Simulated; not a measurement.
## Lattice dynamics of TlCl (Fm-3m)

Aim: the vibrations of TlCl (Fm-3m), their spectra, and whether the structure is stable.

Calculated with an electronic-structure code; DFT LDA, scalar-relativistic, plane waves, PAW; PAW set soft_1.

## Step 1: Starting point

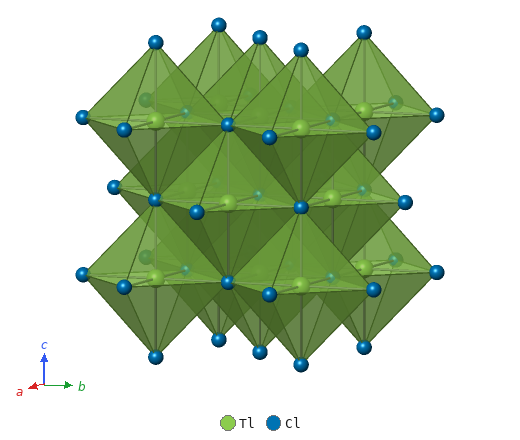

The cell as given, slightly off an axis (thallium green, chlorine blue). This picture shows the conventional cell, with its axes. Some periodic images of atoms are drawn too.

## Step 2: Bringing the structure to rest

The cell and atoms are relaxed, since residual forces and stress would shift the frequencies.

input.yaml reads:

```yaml
crystal:
  lattice:
    - [0.0, 3.2195507644, 3.2195507644]
    - [3.2195507644, 0.0, 3.2195507644]
    - [3.2195507644, 3.2195507644, 0.0]
  atoms:
    - { symbol: Tl, position: [0.0, 0.0, 0.0] }
    - { symbol: Cl, position: [0.5, 0.5, 0.5] }
kpoints:
  mp_grid: { grid: [8, 8, 8] }
hamiltonian:
  xc: lda
  pseudopotentials: { kind: paw, paw: { folder: soft_1 }, xc_functional: pbe }
scf:
  occupations: { method: gaussian, width: 0.02 }
output:
  forces: true
  stress: true
  eigenvalues: true
  write_density: true
  write_potential: true
  elf: true
  volumetric_format: npy
relax:
  adjacent_minimum: "off"
  f_tol: 0.005
  max_steps: 80
  cell: { stress_tol: 0.05 }
```

Run with:

```bash
$ dft run input.yaml --threads 4 --pin off --max-ram 10240MiB --backend cpu --events-out ev --progress --plain --runs-dir out
```

Numbers of over 12 decimals in the logs are rounded to 6 here.

The program printed:

```text
Engine: dft, x86_64-unknown-linux-gnu
Pseudopotentials: kind: paw
Pseudopotential: Tl, paw, valence charge 13, recommended cutoff 420 eV (normal), soft_1/Tl.paw
Pseudopotential: Cl, paw, valence charge 7, recommended cutoff 420 eV (normal), soft_1/Cl.paw
Functional definition: SPW92
  exchange = slater_x
  correlation = pw_c
Crystal: 2 atoms, lattice volume = 66.745 Å³
Basis set: ecut = 420 eV, 1291 PW (Γ)
Bands: 14, of which v1, the nominal top of the filled ones, is band 10 counted from 1 (9 counted from 0)
Symmetry: 48 space group operations
Space group: Fm-3m (ITA 225), of the structure as read, at distance tolerance 4.1e-5 Å
k-points: 29 of 512
Non-local potential: Tl, projectors of the file, l = 0: 2, l = 1: 2, l = 2: 2, l = 3: 1
Non-local potential: Cl, projectors of the file, l = 0: 2, l = 1: 2, l = 2: 1
PAW form: soft (Blöchl's): semilocal exchange-correlation on the pseudo side does not see the compensation charge
PAW frozen core: Tl, regenerated for the run's functional, and the local potential with it (the file was generated under x = pbe(κ = 0.804, μ = 0.219515), c = pbe(β = 0.066725))
PAW frozen core: Cl, regenerated for the run's functional, and the local potential with it (the file was generated under x = pbe(κ = 0.804, μ = 0.219515), c = pbe(β = 0.066725))
PAW one-centre angular grid: Tl, 590 points (default); XC on 64 Gauss nodes
PAW one-centre angular grid: Cl, 110 points (default); XC on 64 Gauss nodes
Initial density: superposition of atomic densities (chi_scale 0.1, normalization cell, long waves kept (reshape's long-wave potential 0.00 eV rms))
Initial wavefunctions: pseudopotential atomic-orbital guess
Functional: x = slater, c = lda
SCF iter   1: F=—  HF=-12194.620568 eV  |F-HF|=—  |Δ(HF+E_count)|=         —  Δρ=3.96e-2  dr2=1.98e0  ethr=3.10e-3  ⟨swp⟩=6.3  Hψ=2427  notcnv=0
preconditioner: auto → none  [insulator: Δε(μ)=1.505 eV  Ē_g=13.332 eV  σ=0.020 eV  W_gap=1.00  n_scr=14 (ndim 8)  ℏωp=20.3 eV  f_vac=0.009  D(μ)=0.00/eV (n_scr^D=0)  ε∞_Penn≈3.3]
SCF iter   2: F=—  HF=-12194.006533 eV  |F-HF|=—  |Δ(HF+E_count)|=   6.14e-1  Δρ=1.23e-2  dr2=1.71e-1  ethr=3.10e-3  ⟨swp⟩=3.0  Hψ=1122  notcnv=0
SCF iter   3: F=—  HF=-12193.953182 eV  |F-HF|=—  |Δ(HF+E_count)|=   5.34e-2  Δρ=2.91e-3  dr2=8.68e-3  ethr=8.57e-4  ⟨swp⟩=2.7  Hψ=783  notcnv=0
SCF iter   4: F=—  HF=-12193.949595 eV  |F-HF|=—  |Δ(HF+E_count)|=   3.59e-3  Δρ=7.09e-4  dr2=2.83e-4  ethr=4.34e-5  ⟨swp⟩=4.0  Hψ=839  notcnv=0
SCF iter   5: F=—  HF=-12193.949504 eV  |F-HF|=—  |Δ(HF+E_count)|=   9.11e-5  Δρ=1.05e-4  dr2=1.94e-6  ethr=1.41e-6  ⟨swp⟩=2.2  Hψ=599  notcnv=0
SCF iter   6: F=—  HF=-12193.949508 eV  |F-HF|=—  |Δ(HF+E_count)|=   3.33e-6  Δρ=9.81e-6  dr2=7.92e-8  ethr=5.00e-10  ⟨swp⟩=11.7  Hψ=3484  notcnv=0
SCF iter   7: F=-12193.949508 eV  HF=-12193.949508 eV  |F-HF|=3.71e-10  |Δ(HF+E_count)|=   1.90e-8  Δρ=7.70e-7  dr2=5.62e-10  ethr=3.96e-10  ⟨swp⟩=6.5  Hψ=2452  notcnv=0
SCF 1 converged in 7 iterations: F = -12193.949508 eV  dr2 = 5.62e-10
  greatest PAW one-centre occupation: 0.967 electrons in one spin orbital (limit 2), on the Tl atom at site 0 (counted from 0), in its partial waves of l = 2
relax step   1: F+E_penalty+E_count = -12193.94950775 eV  Δ(F+E_penalty+E_count) = +0.000e0 eV  max|allowed force component| = 9.351e-30 eV/Å  Δτ_max = 0.0000 Å  P = -2.532 GPa  Ω = 66.745 Å³  (7 SCF iters, dr2 threshold 1.00e-7 eV, accepted)
Crystal: 2 atoms, lattice volume = 61.836 Å³
Basis set: ecut = 420 eV, 1243 PW (Γ)
Initial density: handed on by an earlier stage of this run
Initial wavefunctions: those handed on with the density
iter 1 solved again at ethr=6.34e-5 eV; its pass at ethr=3.10e-3 eV (dr2=1.27e-2 eV) is discarded
SCF iter   1: F=—  HF=-12194.011105 eV  |F-HF|=—  |Δ(HF+E_count)|=         —  Δρ=2.90e-3  dr2=1.31e-2  ethr=6.34e-5  ⟨swp⟩=1.0  Hψ=3002  notcnv=0
preconditioner: auto → none  [insulator: Δε(μ)=1.845 eV  Ē_g=13.023 eV  σ=0.020 eV  W_gap=1.00  n_scr=14 (ndim 8)  ℏωp=21.1 eV  f_vac=0.043  D(μ)=0.00/eV (n_scr^D=0)  ε∞_Penn≈3.6]
SCF iter   2: F=—  HF=-12194.006999 eV  |F-HF|=—  |Δ(HF+E_count)|=   4.11e-3  Δρ=1.97e-3  dr2=2.40e-3  ethr=6.34e-5  ⟨swp⟩=3.8  Hψ=954  notcnv=0
SCF iter   3: F=—  HF=-12194.006297 eV  |F-HF|=—  |Δ(HF+E_count)|=   7.02e-4  Δρ=6.30e-4  dr2=2.31e-4  ethr=1.20e-5  ⟨swp⟩=2.1  Hψ=746  notcnv=0
SCF iter   4: F=—  HF=-12194.006212 eV  |F-HF|=—  |Δ(HF+E_count)|=   8.47e-5  Δρ=5.86e-5  dr2=2.98e-6  ethr=1.15e-6  ⟨swp⟩=2.5  Hψ=651  notcnv=0
SCF iter   5: F=—  HF=-12194.006212 eV  |F-HF|=—  |Δ(HF+E_count)|=   2.49e-7  Δρ=1.92e-5  dr2=1.46e-7  ethr=1.00e-9  ⟨swp⟩=11.3  Hψ=3410  notcnv=0
SCF iter   6: F=-12194.006212 eV  HF=-12194.006212 eV  |F-HF|=2.21e-9  |Δ(HF+E_count)|=   7.34e-8  Δρ=2.46e-6  dr2=3.71e-9  ethr=7.30e-10  ⟨swp⟩=6.9  Hψ=2508  notcnv=0
SCF 2 converged in 6 iterations: F = -12194.006212 eV  dr2 = 3.71e-9
relax step   2: F+E_penalty+E_count = -12194.00621177 eV  Δ(F+E_penalty+E_count) = -5.670e-2 eV  max|allowed force component| = 4.700e-30 eV/Å  Δτ_max = 0.0000 Å  P = -1.029 GPa  Ω = 61.836 Å³  energy of the carried Pulay correction = +2.171e-4 eV  (6 SCF iters, dr2 threshold 2.00e-7 eV, accepted)
Crystal: 2 atoms, lattice volume = 58.875 Å³
Basis set: ecut = 420 eV, 1139 PW (Γ)
iter 1 solved again at ethr=2.36e-5 eV; its pass at ethr=3.10e-3 eV (dr2=4.73e-3 eV) is discarded
SCF iter   1: F=—  HF=-12194.015416 eV  |F-HF|=—  |Δ(HF+E_count)|=         —  Δρ=1.84e-3  dr2=4.91e-3  ethr=2.36e-5  ⟨swp⟩=1.1  Hψ=3006  notcnv=0
preconditioner: auto → none  [insulator: Δε(μ)=1.662 eV  Ē_g=13.153 eV  σ=0.020 eV  W_gap=1.00  n_scr=14 (ndim 8)  ℏωp=21.6 eV  f_vac=0.035  D(μ)=0.00/eV (n_scr^D=0)  ε∞_Penn≈3.7]
SCF iter   2: F=—  HF=-12194.013844 eV  |F-HF|=—  |Δ(HF+E_count)|=   1.57e-3  Δρ=1.25e-3  dr2=8.73e-4  ethr=2.36e-5  ⟨swp⟩=3.9  Hψ=889  notcnv=0
SCF iter   3: F=—  HF=-12194.013593 eV  |F-HF|=—  |Δ(HF+E_count)|=   2.51e-4  Δρ=4.11e-4  dr2=9.36e-5  ethr=4.36e-6  ⟨swp⟩=2.1  Hψ=695  notcnv=0
SCF iter   4: F=—  HF=-12194.013563 eV  |F-HF|=—  |Δ(HF+E_count)|=   3.00e-5  Δρ=4.40e-5  dr2=1.53e-6  ethr=4.68e-7  ⟨swp⟩=2.6  Hψ=589  notcnv=0
SCF iter   5: F=-12194.013563 eV  HF=-12194.013563 eV  |F-HF|=2.41e-8  |Δ(HF+E_count)|=   2.65e-7  Δρ=1.27e-5  dr2=6.01e-8  ethr=1.00e-9  ⟨swp⟩=10.6  Hψ=3186  notcnv=0
SCF 3 converged in 5 iterations: F = -12194.013563 eV  dr2 = 6.01e-8
  Residual-converged pass: ⟨swp⟩=1.1  Hψ=524  notcnv=0  max |occ|·‖R‖ = 7.1e-9 eV (tolerance 1.0e-8 eV)  dr2=6.01e-8  dr2_onsite=4.68e-9  max |Δocc| = 0.0e0
relax step   3: F+E_penalty+E_count = -12194.01356299 eV  Δ(F+E_penalty+E_count) = -7.351e-3 eV  max|allowed force component| = 4.503e-30 eV/Å  Δτ_max = 0.0000 Å  P = +0.315 GPa  Ω = 58.875 Å³  energy of the carried Pulay correction = +3.562e-4 eV  (5 SCF iters, dr2 threshold 2.00e-7 eV, accepted)
[...]
relax step   4: F+E_penalty+E_count = -12194.01413468 eV  Δ(F+E_penalty+E_count) = -5.717e-4 eV  max|allowed force component| = 1.696e-29 eV/Å  Δτ_max = 0.0000 Å  P = +0.003 GPa  Ω = 59.488 Å³  energy of the carried Pulay correction = +3.269e-4 eV  (4 SCF iters, dr2 threshold 2.00e-7 eV, accepted)
Initial wavefunctions: pseudopotential atomic-orbital guess (no wavefunctions were taken with the density)
iter 1 solved again at ethr=4.22e-7 eV; its pass at ethr=3.10e-3 eV (dr2=8.43e-5 eV) is discarded
SCF iter   1: F=—  HF=-12194.013871 eV  |F-HF|=—  |Δ(HF+E_count)|=         —  Δρ=7.09e-5  dr2=4.58e-7  ethr=4.22e-7  ⟨swp⟩=3.9  Hψ=3786  notcnv=0
preconditioner: auto → none  [insulator: Δε(μ)=1.733 eV  Ē_g=13.108 eV  σ=0.020 eV  W_gap=1.00  n_scr=14 (ndim 8)  ℏωp=21.5 eV  f_vac=0.040  D(μ)=0.00/eV (n_scr^D=0)  ε∞_Penn≈3.7]
SCF iter   2: F=—  HF=-12194.013866 eV  |F-HF|=—  |Δ(HF+E_count)|=   5.21e-6  Δρ=3.43e-5  dr2=1.00e-7  ethr=2.29e-9  ⟨swp⟩=1.9  Hψ=564  notcnv=0
SCF iter   3: F=—  HF=-12194.013866 eV  |F-HF|=—  |Δ(HF+E_count)|=   5.68e-8  Δρ=4.78e-6  dr2=1.64e-8  ethr=5.01e-10  ⟨swp⟩=2.4  Hψ=586  notcnv=0
SCF iter   4: F=—  HF=-12194.013866 eV  |F-HF|=—  |Δ(HF+E_count)|=   5.28e-9  Δρ=1.04e-6  dr2=1.60e-10  ethr=8.21e-11  ⟨swp⟩=2.9  Hψ=697  notcnv=0
SCF iter   5: F=—  HF=-12194.013866 eV  |F-HF|=—  |Δ(HF+E_count)|=  8.00e-11  Δρ=2.94e-7  dr2=2.01e-11  ethr=1.00e-12  ⟨swp⟩=6.0  Hψ=1911  notcnv=0
SCF iter   6: F=-12194.013866 eV  HF=-12194.013866 eV  |F-HF|=3.64e-12  |Δ(HF+E_count)|=  3.64e-12  Δρ=6.07e-8  dr2=1.67e-12  ethr=1.00e-12  ⟨swp⟩=5.0  Hψ=1653  notcnv=0
SCF 5 converged in 6 iterations: F = -12194.013866 eV  dr2 = 1.67e-12
relax step   5: F+E_penalty+E_count = -12194.01386578 eV  Δ(F+E_penalty+E_count) = +2.689e-4 eV  max|allowed force component| = 2.662e-29 eV/Å  Δτ_max = 0.0000 Å  P = +0.000 GPa  Ω = 59.488 Å³  stress off target by 3.02e-4 GPa  SCF on the basis re-selected at this cell (its energy is not comparable with the rows above)  (6 SCF iters)
basis re-selected at this cell: Δ(F+E_penalty+E_count) = +2.689e-4 eV, ΔP = -0.003 GPa vs the last step (what re-selecting the basis moved, of the pressure what is left beyond the Pulay correction that the steps carried, after the strain that the cell walked since its last selection, with what the two solves' SCF thresholds leave and, on support functions, any second-order correction that the steps lacked; it is no measure of the basis error at this ecutwfc). The dense FFT grid was sized anew with the basis: this SCF ran on 30×30×30 points, the steps before it on 32×32×32, so part of this shift can come from that change (see relax.cell in the input reference). [rest of the remark cut]
SCF converged after 6 iterations
Free energy (F): -12194.013866 eV
Harris-Foulkes:  -12194.013866 eV  (|F-HF|=3.64e-12)
Internal energy: -12194.013866 eV  (E = F + TS)
E sigma→0 (E₀):  -12194.013866 eV
Fermi energy:    5.869207 eV
--- Per-component energies (eV) ---
  E_band       = -52.272606
  E_kinetic    = 418.124693
  E_local      = -1202.010894  (includes V_loc(G=0)·N_el)
  E_nonlocal   = 352.784661
  E_hartree    = 431.767694
  E_xc         = -291.787216
  E_vxc        = -241.016332  (∫ρ·V_xc dr)
  E_paw        = -10511.212162  (= ΣΔE_a)
  E_vpaw       = -243.690222  (= ΣTr[D̂ρ^β])
  E_aug_tail   = 0.000070  (compensation charges beyond the density's cutoff)
  E_ewald      = -1391.729762
  E_core_change = 0.049051  (= ΣΔE_core)
  E_smearing   = -0.000000  (= −TS)
  E_closure    = 0.000000  (closes the sum)
  Σ components = -12194.013866   (vs F -12194.013866, Δ=0.00e0)
--- Forces (eV/Å), atoms counted from 1 ---
  atom   1  Tl    -0.00000000     0.00000000     0.00000000
  atom   2  Cl     0.00000000    -0.00000000     0.00000000
  max |Σ_I F_I| component: 4.77e-29 eV/Å
--- Stress (GPa, compression-positive) ---
        0.000302       0.000000      -0.000000
        0.000000       0.000302       0.000000
       -0.000000       0.000000       0.000302
  P = ⅓ Tr σ = 0.0003 GPa (0.003 kbar)
--- Band table (eV; the first three rows and the last of 29) ---
  k-point 0: bands = [... 6 lower, 0.5413, 2.5497, 2.5497, 2.5497, 11.9912, 11.9912, 11.9912, 13.4208]
  k-point 1: bands = [... 6 lower, 0.2186, 2.5845, 2.5845, 2.9537, 10.5949, 11.3257, 11.3257, 13.3018]
  k-point 2: bands = [... 6 lower, -0.3260, 2.6724, 2.6724, 3.7424, 8.7947, 10.3184, 10.3184, 13.2508]
  k-point 28: bands = [... 6 lower, 0.1982, 1.4838, 1.4838, 3.8093, 9.0349, 9.7777, 9.7777, 14.5419]
--- Relaxed structure (4 steps of the walk, 4 accepted, 1 SCFs on fresh bases) ---
  F+E_penalty+E_count = -12194.01386578 eV   max|allowed force component| = 2.662e-29 eV/Å   (the final SCF, on the basis selected at the relaxed cell)
  cell:  # Å, volume = 59.4878 Å³
    - [0, 3.098365, 3.098365]
    - [3.098365, 0, 3.098365]
    - [3.098365, 3.098365, 0]
  atoms:
    - { symbol: Tl, position: [0, 0, 0] }
    - { symbol: Cl, position: [0.500000, 0.500000, 0.500000] }
```

The job ended after 2.2 s (4 threads of Intel Xeon Platinum 8488C (Sapphire Rapids), shared host; peak memory 0.48 GiB).

Relaxation path:

```
step  energy less that of the first step (eV)  largest force component (eV/Å)  pressure (GPa)  volume (Å³)
   1                                   0.0000                          0.0000           -2.53        66.74
   2                                  -0.0567                          0.0000           -1.03        61.84
   3                                  -0.0641                          0.0000            0.31        58.88
   4                                  -0.0646                          0.0000            0.00        59.49
  5*                                  -0.0644                          0.0000            0.00        59.49
```

Relaxation steps marked * repeat the geometry before them on a plane-wave basis chosen anew for their cell, so energy and pressure can jump there.

Forces are held to the 48 operations that the run works with; a distortion that breaks them can't arise in this run.

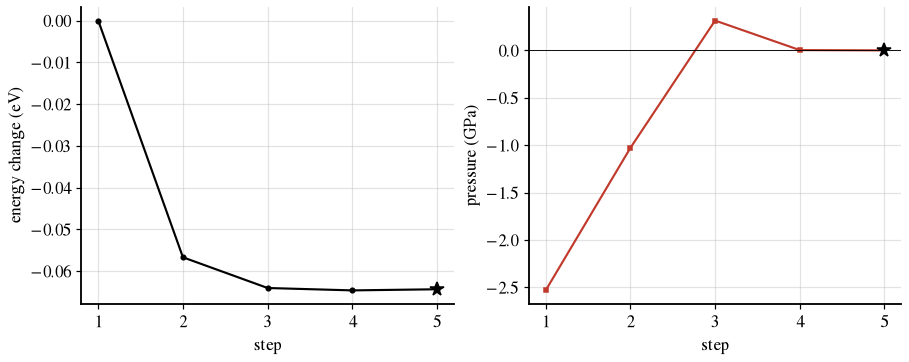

Energy and pressure along the relaxation. Stars mark steps on a basis chosen anew.

```
conventional cell, symmetrised  before  after   change
                         a (Å)   6.439  6.197   -3.8 %
                         b (Å)   6.439  6.197   -3.8 %
                         c (Å)   6.439  6.197   -3.8 %
              volume (Å³/atom)   33.37  29.74  -10.9 %
```

The relaxed structure:

```cif
data_structure
_symmetry_space_group_name_H-M 'P 1'
_symmetry_Int_Tables_number 1
_cell_length_a 4.3817
_cell_length_b 4.3817
_cell_length_c 4.3817
_cell_angle_alpha 60.000
_cell_angle_beta 60.000
_cell_angle_gamma 60.000
_cell_volume 59.49
loop_
_atom_site_label
_atom_site_type_symbol
_atom_site_fract_x
_atom_site_fract_y
_atom_site_fract_z
_atom_site_occupancy
Tl1 Tl 0.00000 0.00000 0.00000 1
Cl2 Cl 0.50000 0.50000 0.50000 1
```

Numbers from this step:

```yaml
pressure: 3.02e-4 GPa
gap_on_the_k_mesh: 1.734 eV
volume_per_atom: 29.74 Å³
direct_gap_on_mesh: 1.734 eV
```

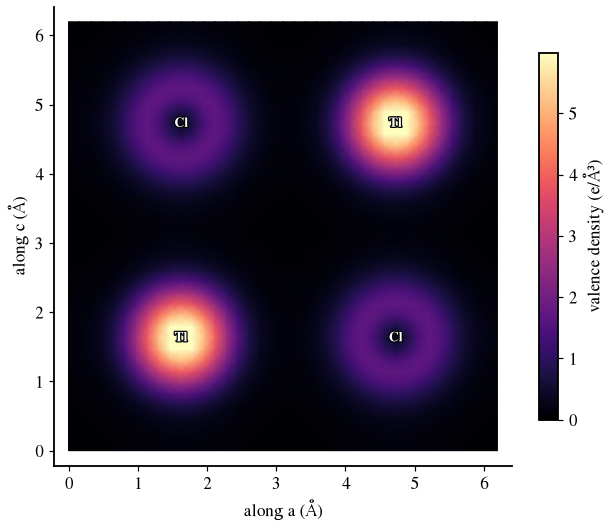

Valence density in the ac plane of the conventional cell at fractional y = 0.000, with atoms of Tl and Cl within 0.2 Å of it. It is the smooth field of the valence electrons, not physical close to the nuclei. The map starts off the cell's origin, so that atoms lie inside it.

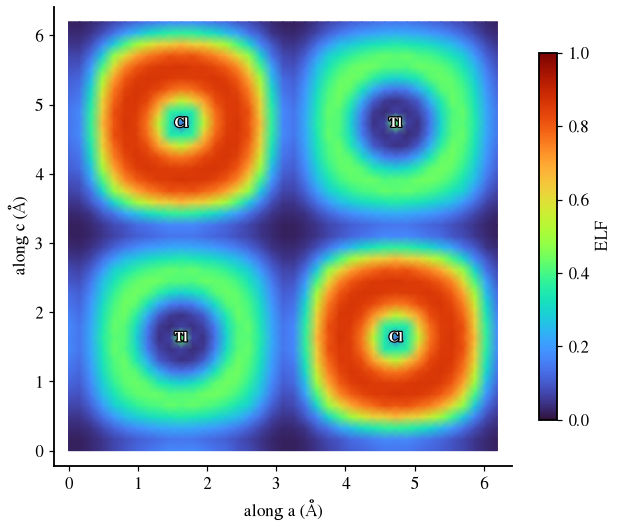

ELF in the ac plane of the conventional cell at fractional y = 0.000, with atoms of Tl and Cl within 0.2 Å of it. It is the smooth field of the valence electrons, not physical close to the nuclei. The map starts off the cell's origin, so that atoms lie inside it.

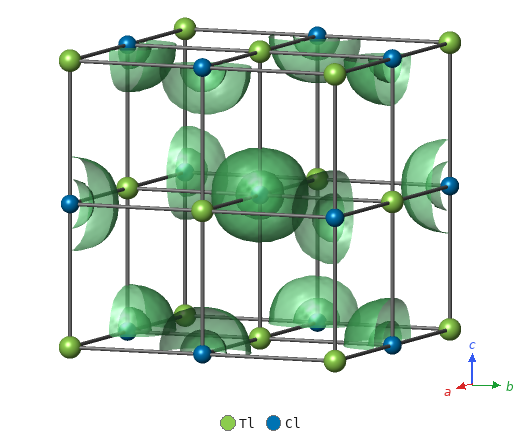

Surface of ELF = 0.79.

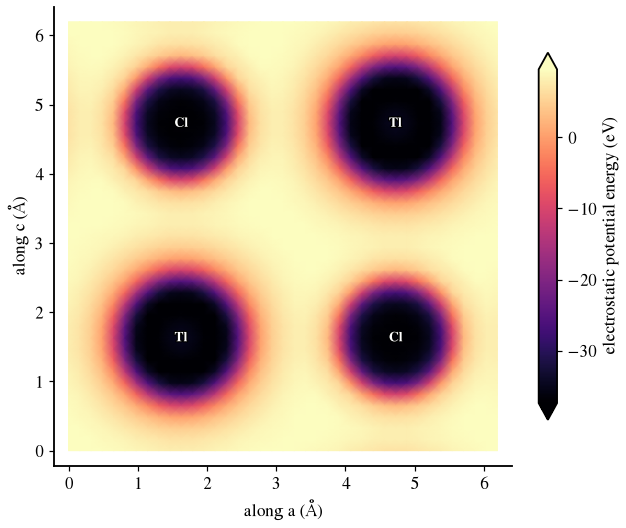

Electrostatic potential energy in the ac plane of the conventional cell at fractional y = 0.000, with atoms of Tl and Cl within 0.2 Å of it. With pseudopotentials it is smooth inside the atoms' cores, unlike the true potential. The map starts off the cell's origin, so that atoms lie inside it.

In this step the volume went from 33.37 to 29.74 Å³/atom.

## Step 3: Bringing the structure to rest

The relaxation is repeated from its end on the same settings, as a check that it has come to rest.

input.yaml, the sections that differ from step 2:

```yaml
crystal:
  lattice:
    - [0.0, 3.0983648508, 3.0983648508]
    - [3.0983648508, 0.0, 3.0983648508]
    - [3.0983648508, 3.0983648508, 0.0]
  atoms:
    - { symbol: Tl, position: [0.0, 0.0, 0.0] }
    - { symbol: Cl, position: [0.5, 0.5, 0.5] }
output:
  forces: true
  stress: true
  eigenvalues: true
# kpoints, hamiltonian, scf, relax: as in step 2
```

The program printed:

```text
[...]
Crystal: 2 atoms, lattice volume = 59.488 Å³
Basis set: ecut = 420 eV, 1211 PW (Γ)
Bands: 14, of which v1, the nominal top of the filled ones, is band 10 counted from 1 (9 counted from 0)
Symmetry: 48 space group operations
[...]
k-points: 29 of 512
[...]
k-point 28: bands = [... 6 lower, 0.1982, 1.4838, 1.4838, 3.8093, 9.0349, 9.7777, 9.7777, 14.5419]
--- Relaxed structure (1 steps of the walk, 1 accepted, 1 SCFs on fresh bases) ---
[...]
cell:  # Å, volume = 59.4878 Å³
    - [0.0, 3.0983648508, 3.0983648508]
    - [3.0983648508, 0.0, 3.0983648508]
    - [3.0983648508, 3.0983648508, 0.0]
  atoms:
    - { symbol: Tl, position: [0.0, 0.0, 0.0] }
    - { symbol: Cl, position: [0.5, 0.5, 0.5] }
[key lines of the parts left out:]
SCF converged after 5 iterations
Free energy (F): -12194.013866 eV
Fermi energy:    5.869207 eV
P = ⅓ Tr σ = 0.0003 GPa (0.003 kbar)
```

Elapsed: 1 s, on 4 threads; peak memory 0.46 GiB.

Little changed from the start: no atom moved by 0.005 Å and no cell edge by 0.1 %.

This step gave:

```yaml
pressure: 3.06e-4 GPa
```

In this step the volume went from 29.74 to 29.74 Å³/atom.

## Step 4: Relaxing to small forces for the phonons

Phonons need a cell at rest on their own settings, so the relaxation is repeated with tight tolerances on forces and stress on the k mesh and occupations of the first response run.

Changes to input.yaml since step 3:

```diff
@@ -14,3 +14,3 @@
 scf:
-  occupations: { method: gaussian, width: 0.02 }
+  occupations: { method: fixed }
 output:
@@ -21,4 +21,4 @@
   adjacent_minimum: "off"
-  f_tol: 0.005
-  max_steps: 80
-  cell: { stress_tol: 0.05 }
+  f_tol: 0.001
+  max_steps: 60
+  cell: { stress_tol: 0.01 }
```

The program printed:

```text
[...]
Crystal: 2 atoms, lattice volume = 59.488 Å³
Basis set: ecut = 420 eV, 1211 PW (Γ)
Bands: 14, of which v1, the nominal top of the filled ones, is band 10 counted from 1 (9 counted from 0)
Symmetry: 48 space group operations
[...]
k-points: 29 of 512
[...]
k-point 28: bands = [... 6 lower, 0.1982, 1.4838, 1.4838, 3.8093, 9.0349, 9.7777, 9.7777, 14.5419]
--- Relaxed structure (1 steps of the walk, 1 accepted, 1 SCFs on fresh bases) ---
[...]
cell:  # Å, volume = 59.4878 Å³
    - [0.0, 3.0983648508, 3.0983648508]
    - [3.0983648508, 0.0, 3.0983648508]
    - [3.0983648508, 3.0983648508, 0.0]
  atoms:
    - { symbol: Tl, position: [0.0, 0.0, 0.0] }
    - { symbol: Cl, position: [0.5, 0.5, 0.5] }
[key lines of the parts left out:]
SCF converged after 5 iterations
Free energy (F): -12194.013866 eV
Fermi energy:    5.002451 eV
P = ⅓ Tr σ = 0.0003 GPa (0.003 kbar)
```

Elapsed: 0.92 s, on 4 threads; peak memory 0.45 GiB; 2.7 s of CPU time.

Little changed from the start: no atom moved by 0.005 Å and no cell edge by 0.1 %.

This step gave:

| Item | Value |
| --- | --- |
| pressure | 3.03e-4 GPa |

The forces vanish by symmetry and the pressure is 0.000 GPa, within the tolerances set. The cell now holds 29.74 Å³/atom.

(Continued in part 2 of 3.)

[Logs are printed without paths, hosts, clocks, repeated set-up lines and the standing remarks that a program may print on its own settings, such as how far it seeks lower states.]

[Hosts, paths, dates, database ids (printed as entryN), source tags and the programs' standing remarks are cut or masked in the printed files.]
